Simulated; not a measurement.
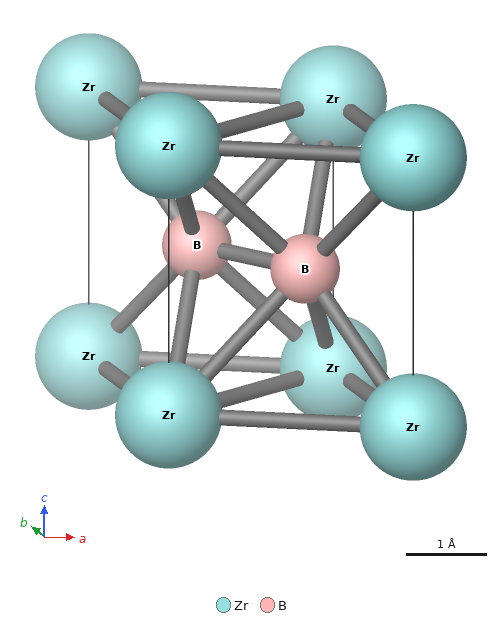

Figure 1. The starting structure (ball-and-stick view of the cell of the calculation, seen slightly off an axis). Near neighbours in the crystal (not all of them lie inside the picture): Zr has 12 B at 2.52 Å and 6 Zr at 3.14 Å; B has 3 B at 1.81 Å and 6 Zr at 2.52 Å.

Geometry relaxation of ZrB$_{2}$

System: ZrB$_{2}$ (P6/mmm, 3 atoms in the cell).
Method: DFT, PBE, plane waves, PAW, no spin polarisation.

The structure derives from an entry of the Crystallography Open Database.

Input file:
```yaml
crystal:
  lattice:
    - [3.1424814423, 0.0, 0.0]
    - [-1.5712407211, 2.72146876, 0.0]
    - [0.0, 0.0, 3.5034484713]
  atoms:
    - { symbol: Zr, position: [0.0, 0.0, 0.0] }
    - { symbol: B, position: [0.3333333333, 0.6666666667, 0.5] }
    - { symbol: B, position: [0.6666666667, 0.3333333333, 0.5] }
basis:
  ecutwfc: 420
kpoints:
  mp_grid: { grid: [6, 6, 6] }
hamiltonian:
  xc: pbe
scf:
  occupations: { method: fermi_dirac, width: 0.15 }
output:
  forces: true
  stress: true
  eigenvalues: true
  write_density: true
  write_potential: true
  elf: true
  volumetric_format: npy
relax:
  adjacent_minimum: "off"
  f_tol: 0.01
  max_steps: 30
  cell: { stress_tol: 0.1, fix: [volume] }
```

Machine: 1 thread of AMD EPYC (Zen 3), 64 GiB of memory available, shared host.

Launch command:
```bash
dft run input.yaml --threads 1 --pin off --max-ram 2560MiB --backend cpu --events-out ev --progress --plain --runs-dir out
```

The program's output:
```
Engine: dft, x86_64-unknown-linux-gnu
Pseudopotentials: kind: paw
Pseudopotential: Zr, paw, valence charge 12, recommended cutoff 420 eV (normal), Zr.paw
Pseudopotential: B, paw, valence charge 3, recommended cutoff 420 eV (normal), B.paw
Functional definition: PBE
  parameter kappa = 0.804
  parameter beta = 0.06672455060314922
  exchange = pbe_x(kappa = kappa, mu = beta*pi^2/3)
  correlation = pbe_c(beta = beta)
Crystal: 3 atoms, lattice volume = 29.962 Å³
Basis set: ecut = 420 eV, 563 PW (Γ), exchange–correlation on 48×48×48 points (8 copies of the dense FFT grid, shifted against one another)
Bands: 13, of which v1, the nominal top of the filled ones, is band 9 counted from 1 (8 counted from 0)
Symmetry: 24 space group operations
Space group: P6/mmm (ITA 191), of the structure as read, at distance tolerance 3.1e-5 Å
k-points: 28 of 216
Non-local potential: Zr, projectors of the file, l = 0: 3, l = 1: 2, l = 2: 2, l = 3: 2
Non-local potential: B, projectors of the file, l = 0: 2, l = 1: 2, l = 2: 1
PAW form: soft (Blöchl's): semilocal exchange-correlation on the pseudo side does not see the compensation charge
PAW one-centre angular grid: Zr, 590 points (default); XC on 64 Gauss nodes
PAW one-centre angular grid: B, 110 points (default); XC on 64 Gauss nodes
Initial density: superposition of atomic densities (neutral atoms: chi_scale 0, normalization atom), corrected by the library's trained network
Initial wavefunctions: pseudopotential atomic-orbital guess
Functional: x = pbe(κ = 0.804, μ = 0.2195149727645171), c = pbe(β = 0.06672455060314922)
SCF iter   1: F=—  HF=-4498.676804 eV  |F-HF|=—  |Δ(HF+E_count)|=         —  Δρ=1.43e-3  dr2=5.43e-4  ethr=1.77e-3  ⟨swp⟩=4.9  Hψ=1773  notcnv=0
preconditioner: auto → none  [metal: Δε(μ)=0.153 eV  Ē_g=17.051 eV  σ=0.150 eV  W_gap=0.24  n_scr=8 (ndim 8)  ℏωp=27.1 eV  f_vac=0.000  D(μ)=0.72/eV (n_scr^D=2)  sad-step TF]
SCF iter   2: F=—  HF=-4498.676795 eV  |F-HF|=—  |Δ(HF+E_count)|=   9.51e-6  Δρ=8.80e-4  dr2=2.88e-4  ethr=3.02e-6  ⟨swp⟩=2.2  Hψ=772  notcnv=0
SCF iter   3: F=—  HF=-4498.676784 eV  |F-HF|=—  |Δ(HF+E_count)|=   1.09e-5  Δρ=3.76e-4  dr2=3.43e-5  ethr=1.60e-6  ⟨swp⟩=2.1  Hψ=523  notcnv=0
SCF iter   4: F=—  HF=-4498.676779 eV  |F-HF|=—  |Δ(HF+E_count)|=   4.50e-6  Δρ=1.23e-4  dr2=2.52e-6  ethr=1.91e-7  ⟨swp⟩=2.8  Hψ=626  notcnv=0
SCF iter   5: F=—  HF=-4498.676779 eV  |F-HF|=—  |Δ(HF+E_count)|=   5.04e-7  Δρ=6.11e-5  dr2=7.71e-7  ethr=1.40e-8  ⟨swp⟩=2.0  Hψ=614  notcnv=0
SCF iter   6: F=-4498.676778 eV  HF=-4498.676778 eV  |F-HF|=6.32e-8  |Δ(HF+E_count)|=   2.82e-7  Δρ=2.04e-5  dr2=8.23e-8  ethr=5.56e-10  ⟨swp⟩=5.6  Hψ=2093  notcnv=0
SCF 1 converged in 6 iterations: F = -4498.676778 eV  dr2 = 8.23e-8
  greatest PAW one-centre occupation: 0.996 electrons in one spin orbital (limit 2), on the Zr atom at site 0 (counted from 0), in its partial waves of l = 0
relax step   1: F+E_penalty+E_count = -4498.67677839 eV  Δ(F+E_penalty+E_count) = +0.000e0 eV  max|allowed force component| = 6.168e-17 eV/Å  Δτ_max = 0.0000 Å  P = +7.692 GPa  Ω = 29.962 Å³  fix = [volume]  reactions: volume +7.692 GPa  (6 SCF iters, dr2 threshold 1.00e-7 eV, accepted)
Initial density: handed on by an earlier stage of this run
Initial wavefunctions: those handed on with the density
iter 1 solved again at ethr=1.22e-7 eV; its pass at ethr=3.10e-3 eV (dr2=2.19e-5 eV) is discarded
SCF iter   1: F=—  HF=-4498.676868 eV  |F-HF|=—  |Δ(HF+E_count)|=         —  Δρ=2.85e-4  dr2=2.72e-5  ethr=1.22e-7  ⟨swp⟩=2.2  Hψ=2351  notcnv=0
preconditioner: auto → none  [metal: Δε(μ)=0.154 eV  Ē_g=17.054 eV  σ=0.150 eV  W_gap=0.24  n_scr=8 (ndim 8)  ℏωp=27.1 eV  f_vac=0.000  D(μ)=0.71/eV (n_scr^D=2)]
SCF iter   2: F=—  HF=-4498.676865 eV  |F-HF|=—  |Δ(HF+E_count)|=   2.51e-6  Δρ=1.01e-4  dr2=2.82e-6  ethr=1.22e-7  ⟨swp⟩=2.7  Hψ=586  notcnv=0
iter 3 did not close the SCF: its close was put off for the readings that it lacked (scf_convergence_deferred on its scf_iter line)
SCF iter   3: F=-4498.676864 eV  HF=-4498.676864 eV  |F-HF|=1.62e-9  |Δ(HF+E_count)|=   8.32e-7  Δρ=1.44e-5  dr2=2.21e-8  ethr=1.57e-8  ⟨swp⟩=2.2  Hψ=502  notcnv=0
iter 4 did not close the SCF: its close was put off for the readings that it lacked (scf_convergence_deferred on its scf_iter line)
SCF iter   4: F=-4498.676864 eV  HF=-4498.676864 eV  |F-HF|=8.64e-11  |Δ(HF+E_count)|=   2.57e-9  Δρ=2.29e-6  dr2=4.88e-10  ethr=1.23e-10  ⟨swp⟩=1.6  Hψ=439  notcnv=0
iter 5 did not close the SCF: its close was put off for the readings that it lacked (scf_convergence_deferred on its scf_iter line)
SCF iter   5: F=-4498.676864 eV  HF=-4498.676864 eV  |F-HF|=1.82e-12  |Δ(HF+E_count)|=  1.41e-10  Δρ=1.80e-7  dr2=3.21e-12  ethr=2.71e-12  ⟨swp⟩=2.6  Hψ=597  notcnv=0
SCF iter   6: F=-4498.676864 eV  HF=-4498.676864 eV  |F-HF|=0.00e0  |Δ(HF+E_count)|=  3.64e-12  Δρ=2.51e-8  dr2=1.09e-13  ethr=1.00e-12  ⟨swp⟩=3.6  Hψ=1398  notcnv=0
SCF 2 converged in 6 iterations: F = -4498.676864 eV  dr2 = 1.09e-13
relax step   2: F+E_penalty+E_count = -4498.67686430 eV  Δ(F+E_penalty+E_count) = -8.592e-5 eV  max|allowed force component| = 3.053e-16 eV/Å  Δτ_max = 0.0000 Å  P = +7.651 GPa  Ω = 29.962 Å³  energy of the carried Pulay correction = +7.040e-6 eV  fix = [volume]  reactions: volume +7.651 GPa  (6 SCF iters, dr2 threshold 3.00e-7 eV, accepted)
iter 1 solved again at ethr=7.63e-9 eV; its pass at ethr=3.10e-3 eV (dr2=1.37e-6 eV) is discarded
SCF iter   1: F=—  HF=-4498.676867 eV  |F-HF|=—  |Δ(HF+E_count)|=         —  Δρ=7.17e-5  dr2=1.70e-6  ethr=7.63e-9  ⟨swp⟩=2.2  Hψ=2353  notcnv=0
SCF iter   2: F=—  HF=-4498.676873 eV  |F-HF|=—  |Δ(HF+E_count)|=   5.84e-6  Δρ=2.59e-5  dr2=1.84e-7  ethr=7.63e-9  ⟨swp⟩=2.6  Hψ=572  notcnv=0
iter 3 did not close the SCF: its close was put off for the readings that it lacked (scf_convergence_deferred on its scf_iter line)
SCF iter   3: F=-4498.676873 eV  HF=-4498.676873 eV  |F-HF|=1.08e-10  |Δ(HF+E_count)|=   5.43e-8  Δρ=3.53e-6  dr2=1.31e-9  ethr=1.02e-9  ⟨swp⟩=2.2  Hψ=500  notcnv=0
iter 4 did not close the SCF: its close was put off for the readings that it lacked (scf_convergence_deferred on its scf_iter line)
SCF iter   4: F=-4498.676873 eV  HF=-4498.676873 eV  |F-HF|=4.55e-12  |Δ(HF+E_count)|=  1.61e-10  Δρ=6.03e-7  dr2=3.29e-11  ethr=7.26e-12  ⟨swp⟩=1.7  Hψ=450  notcnv=0
iter 5 did not close the SCF: its close was put off for the readings that it lacked (scf_convergence_deferred on its scf_iter line)
SCF iter   5: F=-4498.676873 eV  HF=-4498.676873 eV  |F-HF|=2.73e-12  |Δ(HF+E_count)|=  1.09e-11  Δρ=4.41e-8  dr2=1.73e-13  ethr=1.00e-12  ⟨swp⟩=1.0  Hψ=365  notcnv=0
SCF iter   6: F=-4498.676873 eV  HF=-4498.676873 eV  |F-HF|=1.82e-12  |Δ(HF+E_count)|=  2.73e-12  Δρ=6.00e-9  dr2=5.23e-15  ethr=1.00e-12  ⟨swp⟩=3.1  Hψ=1341  notcnv=0
SCF 3 converged in 6 iterations: F = -4498.676873 eV  dr2 = 5.23e-15
relax step   3: F+E_penalty+E_count = -4498.67687316 eV  Δ(F+E_penalty+E_count) = -8.856e-6 eV  max|allowed force component| = 5.551e-17 eV/Å  Δτ_max = 0.0000 Å  P = +7.662 GPa  Ω = 29.962 Å³  energy of the carried Pulay correction = +5.237e-6 eV  fix = [volume]  reactions: volume +7.662 GPa  (6 SCF iters, accepted)
Initial wavefunctions: pseudopotential atomic-orbital guess (no wavefunctions were taken with the density)
iter 1 solved again at ethr=4.58e-8 eV; its pass at ethr=3.10e-3 eV (dr2=8.25e-6 eV) is discarded
SCF iter   1: F=—  HF=-4498.676831 eV  |F-HF|=—  |Δ(HF+E_count)|=         —  Δρ=5.86e-6  dr2=9.90e-10  ethr=4.58e-8  ⟨swp⟩=3.0  Hψ=2886  notcnv=0
eigensolver tolerance schedule: the retry pair's looser diagonalisation over-reported the residual by 8329.79 of it (diagonalisation noise at 0.14 of the residual, at the tolerance the schedule requests for it); recorded, not acted on — ethr = c·dr2/N_el stays at c = 1.0e-1
SCF iter   2: F=—  HF=-4498.676836 eV  |F-HF|=—  |Δ(HF+E_count)|=   4.56e-6  Δρ=2.98e-6  dr2=2.68e-10  ethr=5.50e-12  ⟨swp⟩=3.0  Hψ=751  notcnv=0
iter 3 did not close the SCF: its close was put off for the readings that it lacked (scf_convergence_deferred on its scf_iter line)
SCF iter   3: F=-4498.676836 eV  HF=-4498.676836 eV  |F-HF|=8.09e-11  |Δ(HF+E_count)|=   1.78e-9  Δρ=6.79e-7  dr2=2.30e-11  ethr=1.49e-12  ⟨swp⟩=2.4  Hψ=561  notcnv=0
iter 4 did not close the SCF: its close was put off for the readings that it lacked (scf_convergence_deferred on its scf_iter line)
SCF iter   4: F=-4498.676836 eV  HF=-4498.676836 eV  |F-HF|=1.82e-12  |Δ(HF+E_count)|=  9.00e-11  Δρ=1.03e-7  dr2=2.65e-12  ethr=1.00e-12  ⟨swp⟩=1.0  Hψ=364  notcnv=0
iter 5 did not close the SCF: its close was put off for the readings that it lacked (scf_convergence_deferred on its scf_iter line)
SCF iter   5: F=-4498.676836 eV  HF=-4498.676836 eV  |F-HF|=0.00e0  |Δ(HF+E_count)|=    0.00e0  Δρ=2.41e-8  dr2=8.42e-14  ethr=1.00e-12  ⟨swp⟩=1.0  Hψ=364  notcnv=0
iter 6 did not close the SCF: its close was put off for the readings that it lacked (scf_convergence_deferred on its scf_iter line)
SCF iter   6: F=-4498.676836 eV  HF=-4498.676836 eV  |F-HF|=1.82e-12  |Δ(HF+E_count)|=    0.00e0  Δρ=5.66e-9  dr2=5.21e-15  ethr=1.00e-12  ⟨swp⟩=1.0  Hψ=364  notcnv=0
SCF iter   7: F=-4498.676836 eV  HF=-4498.676836 eV  |F-HF|=9.09e-13  |Δ(HF+E_count)|=    0.00e0  Δρ=2.29e-9  dr2=7.29e-16  ethr=1.00e-12  ⟨swp⟩=2.0  Hψ=1086  notcnv=0
SCF 4 converged in 7 iterations: F = -4498.676836 eV  dr2 = 7.29e-16
relax step   4: F+E_penalty+E_count = -4498.67683568 eV  Δ(F+E_penalty+E_count) = +3.748e-5 eV  max|allowed force component| = 1.357e-16 eV/Å  Δτ_max = 0.0000 Å  P = +7.661 GPa  Ω = 29.962 Å³  fix = [volume]  reactions: volume +7.661 GPa  stress off target by 3.06e-3 GPa on what of the cell is left free  SCF on the basis re-selected at this cell (its energy is not comparable with the rows above)  (7 SCF iters)
```

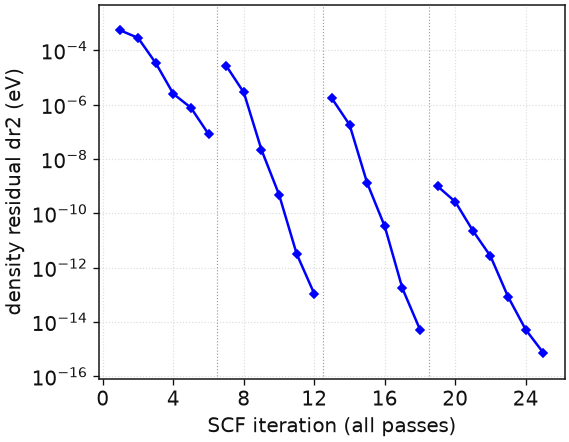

Figure 2. Convergence of the self-consistent field: density residual dr2 against the SCF iteration. The dotted lines part the SCF passes of the relaxation: geometry steps, rejected trials and re-solves on a re-selected basis. The passes take 6, 6, 6 and 7 iterations.

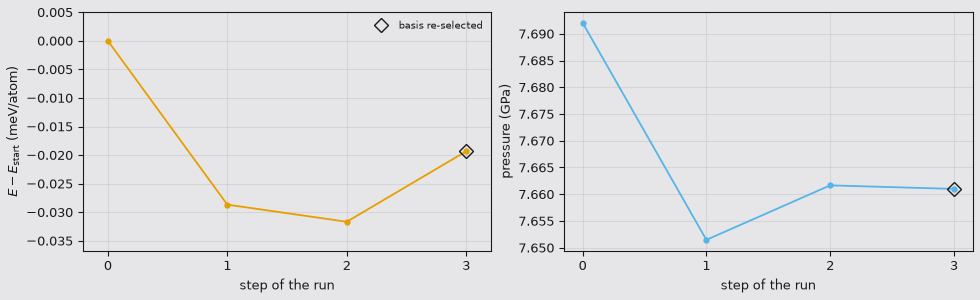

Figure 3. Progress of the relaxation, step by step (the first geometry is step 0 here and step 1 in the log). The atoms keep their places relative to the cell (all moves are under 0.005 Å). The space group stays P6/mmm (No. 191). After 2 geometry steps the energy has fallen by next to nothing (0.0 meV per atom). All forces vanish by symmetry, so only the cell relaxes. Pressure: 7.69 GPa at the start and 7.66 GPa at the end. A last SCF at the same geometry on a re-selected plane-wave basis shifts the energy by +0.0 meV per atom. (Atoms are counted from 1 in the order of the input.)

```
basis re-selected at this cell: Δ(F+E_penalty+E_count) = +3.748e-5 eV, ΔP = -0.001 GPa vs the last step (what re-selecting the basis moved, of the pressure what is left beyond the Pulay correction that the steps carried, after the strain that the cell walked since its last selection, with what the two solves' SCF thresholds leave and, on support functions, any second-order correction that the steps lacked; it is no measure of the basis error at this ecutwfc). This SCF's stress stands 3.06e-3 GPa from its target on what of the cell is left free (relax.cell.stress_tol is 1.00e-1 GPa) and its largest allowed force component is 1.36e-16 eV/Å (relax.f_tol is 1.00e-2 eV/Å): within both
SCF converged after 7 iterations
Free energy (F): -4498.676836 eV
Harris-Foulkes:  -4498.676836 eV  (|F-HF|=9.09e-13)
Internal energy: -4498.627673 eV  (E = F + TS)
E sigma→0 (E₀):  -4498.652254 eV
Entropy (-TS):   -0.049163 eV (-16.388 meV/atom)
Fermi energy:    15.864662 eV
--- Per-component energies (eV) ---
  E_band       = -17.345366
  E_kinetic    = 437.733187
  E_local      = -543.532608  (includes V_loc(G=0)·N_el)
  E_nonlocal   = 100.757382
  E_hartree    = 172.759993
  E_xc         = -229.747397
  E_vxc        = -272.397318  (∫ρ·V_xc dr)
  E_paw        = -3111.029927  (= ΣΔE_a)
  E_vpaw       = -85.426014  (= ΣTr[D̂ρ^β])
  E_aug_tail   = 0.000019  (compensation charges beyond the density's cutoff)
  E_ewald      = -1325.568322
  E_smearing   = -0.049163  (= −TS)
  E_closure    = 0.000000  (closes the sum)
  Σ components = -4498.676836   (vs F -4498.676836, Δ=0.00e0)
--- Forces (eV/Å), atoms counted from 1 ---
  atom   1  Zr    -0.00000000    -0.00000000     0.00000000
  atom   2  B     -0.00000000     0.00000000    -0.00000000
  atom   3  B      0.00000000     0.00000000     0.00000000
  max |Σ_I F_I| component: 3.70e-17 eV/Å
--- Stress (GPa, compression-positive) ---
        7.662526       0.000000      -0.000000
        0.000000       7.662526       0.000000
       -0.000000      -0.000000       7.657943
  P = ⅓ Tr σ = 7.6610 GPa (76.610 kbar)
--- Band table (eV; the first three rows and the last of 28) ---
  k-point 0: bands = ["-32.3118", "-10.5229", "-9.9235", "-9.9235", "3.3717", "13.5295", "13.5295", "13.5867", "13.9018", "19.7365", "19.7365", "20.5464", "20.5464"]
  k-point 1: bands = ["-32.3062", "-10.6285", "-9.9163", "-9.9163", "3.7907", "11.9259", "13.7951", "13.7951", "15.4608", "18.2893", "18.2893", "19.7294", "19.7294"]
  k-point 2: bands = ["-32.2950", "-10.8315", "-9.9018", "-9.9018", "4.8046", "10.1442", "14.5383", "14.5383", "16.9937", "16.9937", "17.1706", "18.0994", "18.0994"]
  k-point 27: bands = ["-32.1458", "-10.6251", "-10.5759", "-10.5759", "7.3601", "7.3601", "11.2715", "13.5417", "13.5417", "20.4660", "22.4894", "22.4894", "23.0041"]
--- Relaxed structure (3 steps of the walk, 3 accepted, 1 SCFs on fresh bases) ---
  F+E_penalty+E_count = -4498.67683568 eV   max|allowed force component| = 1.357e-16 eV/Å   (the final SCF, on the basis selected at the relaxed cell)
  cell:  # Å, volume = 29.9621 Å³
    - [3.1446165135633124, -2.8887130207846126e-11, 1.185398076729868e-33]
    - [-1.5723082567566393, 2.7233177859203246, -6.770758751810794e-34]
    - [1.3215610516772378e-33, -1.0862145630223871e-34, 3.4986926782327887]
  atoms:
    - { symbol: Zr, position: [-2.9731136638474897e-35, -1.1794672376624816e-35, 7.81811896719469e-36] }
    - { symbol: B, position: [0.33333333333333337, 0.6666666666666667, 0.5000000000000001] }
    - { symbol: B, position: [0.6666666666666666, 0.3333333333333333, 0.5000000000000001] }
```

Trajectory as extended XYZ (Å, eV, eV/Å), 4 frames, from step=1 to step=4:
```
3
Lattice="3.1425 0.0000 0.0000 -1.5712 2.7215 0.0000 0.0000 0.0000 3.5034" Properties=species:S:1:pos:R:3:forces:R:3 step=1 energy=-4498.67678 pressure_GPa=7.69
Zr    0.0000    0.0000    0.0000    0.0000   0.0000   0.0000
B     0.0000    1.8143    1.7517    0.0000   0.0000   0.0000
B     1.5712    0.9072    1.7517    0.0000   0.0000   0.0000
3
Lattice="3.1454 0.0000 0.0000 -1.5727 2.7240 0.0000 0.0000 0.0000 3.4971" Properties=species:S:1:pos:R:3:forces:R:3 step=2 energy=-4498.67686 pressure_GPa=7.65
Zr    0.0000    0.0000    0.0000    0.0000   0.0000   0.0000
B     0.0000    1.8160    1.7485    0.0000   0.0000   0.0000
B     1.5727    0.9080    1.7485    0.0000   0.0000   0.0000
3
Lattice="3.1446 0.0000 0.0000 -1.5723 2.7233 0.0000 0.0000 0.0000 3.4987" Properties=species:S:1:pos:R:3:forces:R:3 step=3 energy=-4498.67687 pressure_GPa=7.66
Zr    0.0000    0.0000    0.0000    0.0000   0.0000   0.0000
B     0.0000    1.8155    1.7493    0.0000   0.0000   0.0000
B     1.5723    0.9078    1.7493    0.0000   0.0000   0.0000
3
Lattice="3.1446 0.0000 0.0000 -1.5723 2.7233 0.0000 0.0000 0.0000 3.4987" Properties=species:S:1:pos:R:3:forces:R:3 step=4 energy=-4498.67684 pressure_GPa=7.66
Zr    0.0000    0.0000    0.0000    0.0000   0.0000   0.0000
B     0.0000    1.8155    1.7493    0.0000   0.0000   0.0000
B     1.5723    0.9078    1.7493    0.0000   0.0000   0.0000
```

Results in brief:

```csv
quantity,value
outcome,converged
space group (tolerance 0.01 Å),P6/mmm (191)
electrons treated,18
free energy,−4498.6768 eV
Fermi energy,15.865 eV
gap on the k-point mesh,none (metallic)
pressure,7.66 GPa
final volume,29.96 Å³
largest force (length of the vector) at the end,under 0.001 eV/Å
final cell,"a = 3.145 Å, b = 3.145 Å, c = 3.499 Å, α = 90.00°, β = 90.00°, γ = 120.00°"
wall time,3.5 s
peak memory,0.37 GiB
```

Notes:

Settings chosen away from the usual ones: volume x 0.97, shape and atoms relaxed. These settings are looser than, or depart from, a standard set-up, so the numbers are not reference values for this system. Results for this metal are sensitive to the k-point mesh.
